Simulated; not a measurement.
# C_N (+1) in a 54-atom cell of AlN (F-43m)

One charge state (+1) of a substitutional impurity in AlN (F-43m), run in a cell of 54 host atoms with 1 N taken out and 1 C put in.

Program: an electronic-structure code. Level of theory: plane-wave PAW DFT, r2SCAN; relaxation and single points of a defect supercell at fixed charge in a uniform background. Results are calculated unless marked as measured.

## (1) The structure

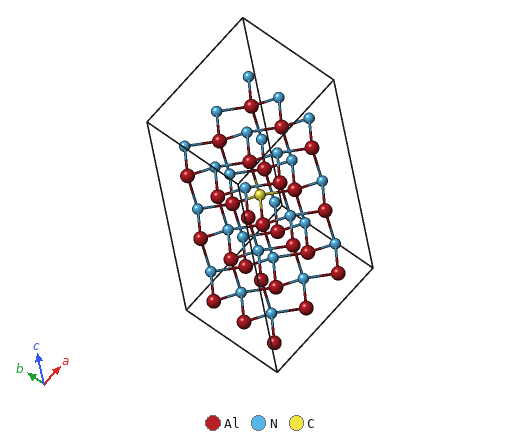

Start, viewed slightly off an axis; aluminium red, nitrogen blue, carbon yellow.

The cell holds 54 atoms: 27 Al, 26 N and 1 C. Its edges and angles: a = 9.269 Å, b = 9.269 Å, c = 9.269 Å, α = 60.0°, β = 60.0°, γ = 60.0°. It derives from AlN (space group F-43m). Nearest the centre at fractional (0.417, 0.417, 0.417): C28 at 0.00 Å, Al29 at 1.89 Å, Al45 at 1.89 Å, Al33 at 1.89 Å, Al27 at 1.89 Å, N30 at 3.09 Å, N24 at 3.09 Å, N12 at 3.09 Å. The cell carries charge +1.

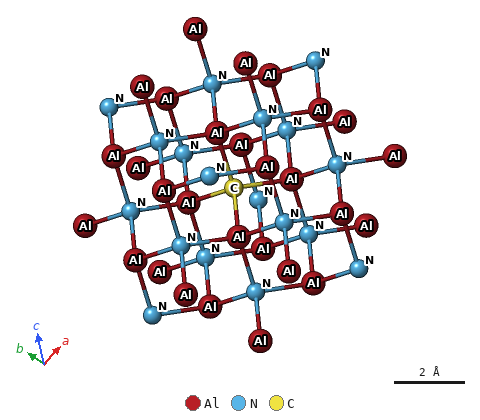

The atoms within 5 Å of the centre.

As a file:

```xyz
54
Lattice="0.0000 6.5542 6.5542 6.5542 0.0000 6.5542 6.5542 6.5542 0.0000" Properties=species:S:1:pos:R:3 pbc="T T T"
Al    0.0000    0.0000    0.0000
N     1.0924    1.0924    1.0924
Al    2.1847    2.1847    0.0000
N     3.2771    3.2771    1.0924
Al    4.3695    4.3695    0.0000
N     5.4618    5.4618    1.0924
Al    2.1847    0.0000    2.1847
N     3.2771    1.0924    3.2771
Al    4.3695    2.1847    2.1847
N     5.4618    3.2771    3.2771
Al    6.5542    4.3695    2.1847
N     7.6466    5.4618    3.2771
Al    4.3695    0.0000    4.3695
N     5.4618    1.0924    5.4618
Al    6.5542    2.1847    4.3695
N     7.6466    3.2771    5.4618
Al    8.7389    4.3695    4.3695
N     9.8313    5.4618    5.4618
Al    0.0000    2.1847    2.1847
N     1.0924    3.2771    3.2771
Al    2.1847    4.3695    2.1847
N     3.2771    5.4618    3.2771
Al    4.3695    6.5542    2.1847
N     5.4618    7.6466    3.2771
Al    2.1847    2.1847    4.3695
N     3.2771    3.2771    5.4618
Al    4.3695    4.3695    4.3695
C     5.4618    5.4618    5.4618
Al    6.5542    6.5542    4.3695
N     7.6466    7.6466    5.4618
Al    4.3695    2.1847    6.5542
N     5.4618    3.2771    7.6466
Al    6.5542    4.3695    6.5542
N     7.6466    5.4618    7.6466
Al    8.7389    6.5542    6.5542
N     9.8313    7.6466    7.6466
Al    0.0000    4.3695    4.3695
N     1.0924    5.4618    5.4618
Al    2.1847    6.5542    4.3695
N     3.2771    7.6466    5.4618
Al    4.3695    8.7389    4.3695
N     5.4618    9.8313    5.4618
Al    2.1847    4.3695    6.5542
N     3.2771    5.4618    7.6466
Al    4.3695    6.5542    6.5542
N     5.4618    7.6466    7.6466
Al    6.5542    8.7389    6.5542
N     7.6466    9.8313    7.6466
Al    4.3695    4.3695    8.7389
N     5.4618    5.4618    9.8313
Al    6.5542    6.5542    8.7389
N     7.6466    7.6466    9.8313
Al    8.7389    8.7389    8.7389
N     9.8313    9.8313    9.8313
```

The host's dielectric constants go in as inputs: 4.64 for the electrons alone, 8.51 with the ions, computed on the host (DFPT, PBEsol, on the r2SCAN cell), and a cell off the functional's own equilibrium shifts the ionic part.

The cell's shortest repeat is 9.3 Å.

## (2) Relaxing the atoms, r2SCAN

Random displacements of about 0.05 Å break the site symmetry at the start, so that the relaxation can reach a distorted minimum if there is one. Forces are taken at one point at (¼, ¼, ¼). The cell holds 1 electron fewer than the neutral one, with a uniform background that keeps it neutral on the whole.

qp1.relax/input.yaml

```yaml
crystal:
  lattice:
    - [0.0, 2.18472995, 2.18472995]
    - [2.18472995, 0.0, 2.18472995]
    - [2.18472995, 2.18472995, 0.0]
  atoms:
    - { symbol: Al, position: [0.0, 0.0, 0.0] }
    - { symbol: "N", position: [0.25, 0.25, 0.25] }
  supercell: [3, 3, 3]
  defects: [{ substitution: { at: 27, symbol: C } }]
total_charge: 1
basis:
  ecutwfc: 500
  xc_grid: 2
hamiltonian:
  xc: r2scan
  pseudopotentials: { kind: paw, paw: { folder: soft_1 } }
kpoints:
  mp_grid: { grid: [1, 1, 1], shift: [0.25, 0.25, 0.25] }
scf:
  occupations: { method: fixed }
  max_iter: 80
output:
  forces: true
  charged_corrections: { epsilon: 4.64, static_epsilon: 8.51 }
relax:
  f_tol: 0.02
  max_steps: 80
  random_displacement: { amplitude: 0.05, seed: 8934 }
checkpoint:
  write: "../qp1.relax.run"
  compress: false
  write_wavefunctions: true
  write_every: 100000
```

Started as:

```console
$ dft run input.yaml --threads 4 --pin off --max-ram 7536MiB --backend cpu --events-out ev --progress --plain --runs-dir out
```

Numbers of over 12 decimals in the logs are rounded to 6 here.

Log:

```text
[... repeated set-up lines and file paths are left out, and long positions are rounded to six places ...]
Engine: dft, aarch64-unknown-linux-gnu
Pseudopotentials: kind: paw
Pseudopotential: Al, paw, valence charge 3, recommended cutoff 500 eV (meta_gga), soft_1/Al.paw
Pseudopotential: N, paw, valence charge 5, recommended cutoff 500 eV (meta_gga), soft_1/N.paw
Pseudopotential: C, paw, valence charge 4, recommended cutoff 500 eV (meta_gga), soft_1/C.paw
Functional definition: r2SCAN
  parameter k0 = 0.174
  parameter k1 = 0.065
  parameter a1 = 4.9479
  exchange = r2scan_x(k0 = k0, k1 = k1, a1 = a1)
  correlation = r2scan_c
Crystal: 54 atoms, lattice volume = 563.102 Å³
Basis set: ecut = 500 eV, 14331 PW (Γ), exchange–correlation on 144×144×144 points (8 copies of the dense FFT grid, shifted against one another)
Bands: 161, of which v1, the nominal top of the filled ones, is band 107 counted from 1 (106 counted from 0)
Symmetry: 1 space group operations
k-points: 1
Non-local potential: Al, projectors of the file, l = 0: 2, l = 1: 2, l = 2: 1
Non-local potential: N, projectors of the file, l = 0: 2, l = 1: 2, l = 2: 1
Non-local potential: C, projectors of the file, l = 0: 2, l = 1: 2, l = 2: 1
PAW form: soft (Blöchl's): semilocal exchange-correlation on the pseudo side does not see the compensation charge
PAW frozen core: Al, regenerated for the run's functional (the file was generated under x = pbe(κ = 0.804, μ = 0.219515), c = pbe(β = 0.066725))
PAW frozen core: N, regenerated for the run's functional (the file was generated under x = pbe(κ = 0.804, μ = 0.219515), c = pbe(β = 0.066725))
PAW frozen core: C, regenerated for the run's functional (the file was generated under x = pbe(κ = 0.804, μ = 0.219515), c = pbe(β = 0.066725))
PAW one-centre angular grid: Al, 302 points (default); XC on 160 Gauss nodes
PAW one-centre angular grid: N, 302 points (default); XC on 160 Gauss nodes
PAW one-centre angular grid: C, 302 points (default); XC on 219 of its mesh's 2255 points in the sphere
Initial density: superposition of atomic densities (chi_scale 0.1, normalization cell, long waves kept (reshape's long-wave potential 0.14 eV rms))
Initial wavefunctions: pseudopotential atomic-orbital guess
Functional: x = r2scan, c = r2scan; τ floored in thin density (d = 2e-4 eV/Å³)
SCF iter   1: F=—  HF=-24963.587649 eV  |F-HF|=—  |Δ(HF+E_count)|=         —  Δρ=1.39e-1  dr2=1.40e2  dr2_τ=1.49e1  ethr=3.10e-3  ⟨swp⟩=5.0  Hψ=521  notcnv=0  defer=52
preconditioner: auto → Resta (q_TF=auto, 2.322 Å⁻¹)  ε∞=3.3  [insulator: Δε(μ)=0.095 eV  Ē_g=15.136 eV  n_scr=112 (ndim 8)  ℏωp=22.9 eV  f_vac=0.000  ε∞_Penn≈3.3]
SCF iter   2: F=—  HF=-24930.175568 eV  |F-HF|=—  |Δ(HF+E_count)|=    3.34e1  Δρ=5.17e-2  dr2=1.39e1  dr2_τ=3.06e0  ethr=3.10e-3  ⟨swp⟩=4.0  Hψ=289  notcnv=0  defer=49
SCF iter   3: F=—  HF=-24932.588359 eV  |F-HF|=—  |Δ(HF+E_count)|=    2.41e0  Δρ=3.60e-2  dr2=1.03e1  dr2_τ=7.41e-1  ethr=3.10e-3  ⟨swp⟩=2.0  Hψ=257  notcnv=0  defer=49
SCF iter   4: F=—  HF=-24932.655318 eV  |F-HF|=—  |Δ(HF+E_count)|=   6.70e-2  Δρ=2.72e-2  dr2=5.08e0  dr2_τ=2.29e-1  ethr=3.10e-3  ⟨swp⟩=2.0  Hψ=254  notcnv=0  defer=50
SCF iter   5: F=—  HF=-24932.791057 eV  |F-HF|=—  |Δ(HF+E_count)|=   1.36e-1  Δρ=2.23e-2  dr2=3.60e0  dr2_τ=1.94e-1  ethr=2.38e-3  ⟨swp⟩=2.0  Hψ=254  notcnv=0  defer=50
SCF iter   6: F=—  HF=-24932.365391 eV  |F-HF|=—  |Δ(HF+E_count)|=   4.26e-1  Δρ=1.37e-2  dr2=1.18e0  dr2_τ=2.13e-2  ethr=1.68e-3  ⟨swp⟩=2.0  Hψ=116  notcnv=0  defer=50
SCF iter   7: F=—  HF=-24932.272782 eV  |F-HF|=—  |Δ(HF+E_count)|=   9.26e-2  Δρ=1.15e-2  dr2=7.58e-1  dr2_τ=2.00e-2  ethr=5.53e-4  ⟨swp⟩=1.0  Hψ=112  notcnv=0  defer=50
SCF iter   8: F=—  HF=-24932.228523 eV  |F-HF|=—  |Δ(HF+E_count)|=   4.43e-2  Δρ=7.31e-3  dr2=2.93e-1  dr2_τ=7.72e-3  ethr=3.54e-4  ⟨swp⟩=1.0  Hψ=112  notcnv=0  defer=49
SCF iter   9: F=—  HF=-24932.253862 eV  |F-HF|=—  |Δ(HF+E_count)|=   2.53e-2  Δρ=1.28e-2  dr2=8.74e-1  dr2_τ=2.57e-2  ethr=1.37e-4  ⟨swp⟩=2.0  Hψ=114  notcnv=0  defer=52  recentre
SCF iter  10: F=—  HF=-24932.222432 eV  |F-HF|=—  |Δ(HF+E_count)|=   3.14e-2  Δρ=8.81e-3  dr2=4.26e-1  dr2_τ=1.28e-2  ethr=1.37e-4  ⟨swp⟩=2.0  Hψ=113  notcnv=0  defer=50
SCF iter  11: F=—  HF=-24932.223863 eV  |F-HF|=—  |Δ(HF+E_count)|=   1.43e-3  Δρ=7.03e-3  dr2=2.70e-1  dr2_τ=1.73e-2  ethr=1.37e-4  ⟨swp⟩=1.0  Hψ=112  notcnv=0  defer=49
SCF iter  12: F=—  HF=-24932.216752 eV  |F-HF|=—  |Δ(HF+E_count)|=   7.11e-3  Δρ=3.73e-3  dr2=6.96e-2  dr2_τ=2.74e-3  ethr=1.26e-4  ⟨swp⟩=1.0  Hψ=169  notcnv=0  defer=49
SCF iter  13: F=—  HF=-24932.216350 eV  |F-HF|=—  |Δ(HF+E_count)|=   4.02e-4  Δρ=2.61e-3  dr2=4.04e-2  dr2_τ=1.05e-3  ethr=3.25e-5  ⟨swp⟩=1.0  Hψ=112  notcnv=0  defer=49
SCF iter  14: F=—  HF=-24932.215978 eV  |F-HF|=—  |Δ(HF+E_count)|=   3.71e-4  Δρ=2.54e-3  dr2=3.52e-2  dr2_τ=1.43e-3  ethr=1.89e-5  ⟨swp⟩=1.0  Hψ=112  notcnv=0  defer=49
SCF iter  15: F=—  HF=-24932.216437 eV  |F-HF|=—  |Δ(HF+E_count)|=   4.59e-4  Δρ=3.72e-3  dr2=7.45e-2  dr2_τ=3.16e-3  ethr=1.65e-5  ⟨swp⟩=1.0  Hψ=112  notcnv=0  defer=49
SCF iter  16: F=—  HF=-24932.215889 eV  |F-HF|=—  |Δ(HF+E_count)|=   5.48e-4  Δρ=2.05e-3  dr2=2.36e-2  dr2_τ=2.14e-4  ethr=1.65e-5  ⟨swp⟩=1.0  Hψ=112  notcnv=0  defer=49
SCF iter  17: F=—  HF=-24932.215804 eV  |F-HF|=—  |Δ(HF+E_count)|=   8.54e-5  Δρ=1.08e-3  dr2=5.83e-3  dr2_τ=1.88e-4  ethr=1.10e-5  ⟨swp⟩=1.0  Hψ=112  notcnv=0  defer=49
SCF iter  18: F=—  HF=-24932.215537 eV  |F-HF|=—  |Δ(HF+E_count)|=   2.67e-4  Δρ=9.08e-4  dr2=4.49e-3  dr2_τ=1.17e-4  ethr=2.72e-6  ⟨swp⟩=1.0  Hψ=112  notcnv=0  defer=49
SCF iter  19: F=—  HF=-24932.215504 eV  |F-HF|=—  |Δ(HF+E_count)|=   3.29e-5  Δρ=1.78e-4  dr2=1.62e-4  dr2_τ=7.22e-6  ethr=2.10e-6  ⟨swp⟩=1.0  Hψ=112  notcnv=0  defer=49
SCF iter  20: F=—  HF=-24932.215506 eV  |F-HF|=—  |Δ(HF+E_count)|=   2.52e-6  Δρ=3.61e-4  dr2=7.31e-4  dr2_τ=1.95e-5  ethr=7.59e-8  ⟨swp⟩=1.0  Hψ=112  notcnv=0  defer=49
SCF iter  21: F=—  HF=-24932.215502 eV  |F-HF|=—  |Δ(HF+E_count)|=   3.92e-6  Δρ=5.74e-5  dr2=1.59e-5  dr2_τ=7.59e-7  ethr=7.59e-8  ⟨swp⟩=1.0  Hψ=112  notcnv=0  defer=49
SCF iter  22: F=—  HF=-24932.215503 eV  |F-HF|=—  |Δ(HF+E_count)|=   7.00e-7  Δρ=1.13e-4  dr2=6.91e-5  dr2_τ=1.92e-6  ethr=4.67e-9  ⟨swp⟩=3.0  Hψ=353  notcnv=0
SCF iter  23: F=-24932.215499 eV  HF=-24932.215503 eV  |F-HF|=3.74e-6  |Δ(HF+E_count)|=   6.41e-7  Δρ=3.26e-5  dr2=5.77e-6  dr2_τ=9.71e-8  ethr=4.67e-9  ⟨swp⟩=2.0  Hψ=358  notcnv=0
SCF 1 converged in 23 iterations: F = -24932.215499 eV  dr2 = 5.77e-6
[...]
relax step   5: F+E_penalty+E_count = -24934.13314128 eV  Δ(F+E_penalty+E_count) = -4.534e-2 eV  max|allowed force component| = 2.166e-1 eV/Å  Δτ_max = 0.0423 Å  (7 SCF iters, dr2 threshold 3.82e-5 eV, accepted)
relax step   6: F+E_penalty+E_count = -24934.14202632 eV  Δ(F+E_penalty+E_count) = -8.885e-3 eV  max|allowed force component| = 1.528e-1 eV/Å  Δτ_max = 0.0456 Å  (7 SCF iters, dr2 threshold 6.21e-6 eV, accepted)
relax step   7: F+E_penalty+E_count = -24934.14807345 eV  Δ(F+E_penalty+E_count) = -6.047e-3 eV  max|allowed force component| = 1.031e-1 eV/Å  Δτ_max = 0.0127 Å  (6 SCF iters, dr2 threshold 3.79e-6 eV, accepted)
relax step   8: F+E_penalty+E_count = -24934.15195527 eV  Δ(F+E_penalty+E_count) = -3.882e-3 eV  max|allowed force component| = 9.042e-2 eV/Å  Δτ_max = 0.0153 Å  (6 SCF iters, dr2 threshold 4.84e-6 eV, accepted)
relax step   9: F+E_penalty+E_count = -24934.15579757 eV  Δ(F+E_penalty+E_count) = -3.842e-3 eV  max|allowed force component| = 1.135e-1 eV/Å  Δτ_max = 0.0514 Å  (7 SCF iters, dr2 threshold 3.72e-6 eV, accepted)
relax step  10: F+E_penalty+E_count = -24934.15805436 eV  Δ(F+E_penalty+E_count) = -2.257e-3 eV  max|allowed force component| = 5.877e-2 eV/Å  Δτ_max = 0.0107 Å  (5 SCF iters, dr2 threshold 9.90e-6 eV, accepted)
relax step  11: F+E_penalty+E_count = -24934.15927158 eV  Δ(F+E_penalty+E_count) = -1.217e-3 eV  max|allowed force component| = 3.787e-2 eV/Å  Δτ_max = 0.0079 Å  (6 SCF iters, dr2 threshold 9.26e-7 eV, accepted)
SCF iter   1: F=—  HF=-24934.161251 eV  |F-HF|=—  |Δ(HF+E_count)|=         —  Δρ=1.56e-3  dr2=1.28e-2  dr2_τ=2.99e-3  ethr=6.62e-5  ⟨swp⟩=4.0  Hψ=214  notcnv=0  defer=52
SCF iter   2: F=—  HF=-24934.160433 eV  |F-HF|=—  |Δ(HF+E_count)|=   8.18e-4  Δρ=7.56e-4  dr2=4.29e-3  dr2_τ=6.33e-4  ethr=5.97e-6  ⟨swp⟩=2.0  Hψ=206  notcnv=0  defer=52
SCF iter   3: F=—  HF=-24934.159943 eV  |F-HF|=—  |Δ(HF+E_count)|=   4.90e-4  Δρ=2.79e-4  dr2=3.46e-4  dr2_τ=2.05e-5  ethr=2.00e-6  ⟨swp⟩=2.0  Hψ=157  notcnv=0  defer=46
SCF iter   4: F=—  HF=-24934.159893 eV  |F-HF|=—  |Δ(HF+E_count)|=   5.03e-5  Δρ=6.74e-5  dr2=2.14e-5  dr2_τ=2.10e-6  ethr=1.62e-7  ⟨swp⟩=2.0  Hψ=196  notcnv=0  defer=46
SCF iter   5: F=—  HF=-24934.159668 eV  |F-HF|=—  |Δ(HF+E_count)|=   2.25e-4  Δρ=2.46e-5  dr2=2.86e-6  dr2_τ=4.50e-7  ethr=1.00e-8  ⟨swp⟩=2.0  Hψ=220  notcnv=0  defer=46
SCF iter   6: F=—  HF=-24934.159668 eV  |F-HF|=—  |Δ(HF+E_count)|=   3.42e-7  Δρ=7.14e-6  dr2=2.05e-7  dr2_τ=2.26e-8  ethr=1.34e-9  ⟨swp⟩=2.0  Hψ=208  notcnv=0  defer=46
SCF iter   7: F=-24934.159668 eV  HF=-24934.159668 eV  |F-HF|=1.11e-9  |Δ(HF+E_count)|=   1.02e-7  Δρ=1.85e-6  dr2=1.42e-8  dr2_τ=1.87e-9  ethr=4.67e-11  ⟨swp⟩=3.0  Hψ=379  notcnv=0
SCF 12 converged in 7 iterations: F = -24934.159668 eV  dr2 = 1.42e-8
relax step  12: F+E_penalty+E_count = -24934.15966795 eV  Δ(F+E_penalty+E_count) = -3.964e-4 eV  max|allowed force component| = 1.868e-2 eV/Å  Δτ_max = 0.0077 Å  (7 SCF iters, accepted)
NSCF: frozen V_eff on 1 k-points
the band table was solved once a step of the walk had ended and its energy, with any forces and stress, was formed, with the checks that follow a solve (919 applications of the Hamiltonian). They found nothing against the state; [...]
iter 1 solved again at ethr=6.72e-12 eV; its pass at ethr=3.10e-3 eV (dr2=1.44e-8 eV) is discarded
SCF iter   1: F=—  HF=-24934.159668 eV  |F-HF|=—  |Δ(HF+E_count)|=         —  Δρ=1.85e-6  dr2=1.43e-8  dr2_τ=1.86e-9  ethr=6.72e-12  ⟨swp⟩=1.0  Hψ=450  notcnv=0
SCF iter   2: F=-24934.159668 eV  HF=-24934.159668 eV  |F-HF|=1.86e-9  |Δ(HF+E_count)|=   4.18e-9  Δρ=9.92e-7  dr2=4.14e-9  dr2_τ=5.33e-10  ethr=6.66e-12  ⟨swp⟩=3.0  Hψ=367  notcnv=0
SCF 13 converged in 2 iterations: F = -24934.159668 eV  dr2 = 4.14e-9
NSCF: frozen V_eff on 1 k-points
the band table was solved once a step of the walk had ended and its energy, with any forces and stress, was formed, with the checks that follow a solve (640 applications of the Hamiltonian). They found nothing against the state; [...]
SCF converged after 2 iterations
Free energy (F): -24934.159668 eV
Harris-Foulkes:  -24934.159668 eV  (|F-HF|=1.86e-9)
Internal energy: -24934.159668 eV  (E = F + TS)
E sigma→0 (E₀):  -24934.159668 eV
Fermi energy:    7.059676 eV
--- Per-component energies (eV) ---
  E_band       = 314.808059
  E_kinetic    = 4207.594441
  E_local      = -5590.725889  (includes V_loc(G=0)·N_el)
  E_nonlocal   = 1165.862511
  E_hartree    = 2080.915781
  E_xc         = -2575.888268
  E_vxc        = -3146.158033  (∫ρ·V_xc dr)
  E_paw        = -16306.156322  (= ΣΔE_a)
  E_vpaw       = -650.848598  (= ΣTr[D̂ρ^β])
  E_aug_tail   = -0.000200  (compensation charges beyond the density's cutoff)
  E_vtau       = 167.251925  (kinetic-family band-sum trace: ∫τ·v_τ [+ j·A + Jᵃ·Aᵃ] dr)
  E_ewald      = -7913.345346
  E_core_change = -2.416377  (= ΣΔE_core)
  E_smearing   = -0.000000  (= −TS)
  E_closure    = 0.000000  (closes the sum)
  E_deformation_potential = 17.220580  (in the stress; not in F)
  Σ components = -24934.159668   (vs F -24934.159668, Δ=0.00e0)
--- Forces (eV/Å), atoms counted from 1 ---
  atom   1  Al    -0.00592689    -0.00189258    -0.00368601
  atom   2  N     -0.00320659     0.00257169     0.00032600
  [... 9 atoms left out ...]
  atom  12  N      0.00380905    -0.00034046    -0.00308455
  [... 3 atoms left out ...]
  atom  16  N      0.00016190     0.00200954     0.00276474
  [... 10 atoms left out ...]
  atom  27  Al     0.01597179     0.00219864     0.00289867
  atom  28  C     -0.01847803     0.00513995    -0.01252766
  atom  29  Al     0.00608991    -0.00707980     0.00677753
  atom  30  N      0.00151747    -0.00081291    -0.00126467
  [... 2 atoms left out ...]
  atom  33  Al     0.01364558     0.00415173     0.00518864
  atom  34  N     -0.00175059    -0.00081986    -0.00510354
  [... 10 atoms left out ...]
  atom  45  Al     0.00290350    -0.01756536     0.00148930
  atom  46  N      0.00711925     0.00159415    -0.00364584
  [... 8 atoms left out ...]
  max |Σ_I F_I| component: 1.98e-2 eV/Å
--- Charged-cell corrections in eV (Makov–Payne, q = +1.000 e, ε = 8.510) ---
  F (periodic)     = -24934.159668  (uncorrected; the corrections below are reported, never added to it)
  E_corr1          = +0.295917  (monopole, q²α_M/2εL)
  F Makov-Payne    = -24933.863751  (F + E_corr1; no measured alignment; for a localised charge, not one spread in a band: unchecked)
  no potential alignment in this run, which stands beside a crystal: run the host's input off dft write-host-input, and read the two finished runs by dft place-levels (neither reads a slab, a wire or a sheet, whose cell leaves a vacuum)
--- Band table (eV) ---
  k-point 0: bands = ["-8.9132", "-8.1916", "-7.8671", "-7.8245", [... 153 left out ...] "17.9300", "17.9955", "18.1540", "18.6650"]
--- Relaxed structure (12 steps of the walk, 12 accepted, 0 SCFs on fresh bases) ---
  F+E_penalty+E_count = -24934.15966795 eV   max|allowed force component| = 1.868e-2 eV/Å
  atoms:
    - { symbol: Al, position: [0.000752, 0.000153, -0.001738] }
    - { symbol: N, position: [0.083117, 0.084740, 0.082709] }
    [... 9 atoms left out ...]
    - { symbol: N, position: [0.083836, 0.417649, 0.748744] }
    [... 3 atoms left out ...]
    - { symbol: N, position: [0.083412, 0.751053, 0.415739] }
    [... 10 atoms left out ...]
    - { symbol: Al, position: [0.328796, 0.328678, 0.326700] }
    - { symbol: C, position: [0.388538, 0.426233, 0.423810] }
    - { symbol: Al, position: [0.337425, 0.324221, 0.679155] }
    - { symbol: N, position: [0.418681, 0.416680, 0.752062] }
    [... 2 atoms left out ...]
    - { symbol: Al, position: [0.336908, 0.681281, 0.322432] }
    - { symbol: N, position: [0.418494, 0.754123, 0.414761] }
    [... 10 atoms left out ...]
    - { symbol: Al, position: [0.684547, 0.330189, 0.328677] }
    - { symbol: N, position: [0.748927, 0.419406, 0.417426] }
    [... 8 atoms left out ...]
```

Run time: 2.4 min. Hardware: 4 threads of Arm Neoverse V1, shared host; peak memory 1.2 GiB; 9 min of CPU time.

(Part 1 of 2 ends here.)

[Logs are printed without paths, hosts, clocks, repeated set-up lines and the standing remarks that a program may print on its own settings, such as how far it seeks lower states.]

[Hosts, paths, dates, database ids (printed as entryN), source tags and the programs' standing remarks are cut or masked in the printed files.]

[A defect's name tells the site on which it was built; relaxed atoms can leave that site.]

[For some hosts the program warned that the k-mesh of the response run may be too coarse for force constants and the static dielectric constant; such warnings are not shown here.]
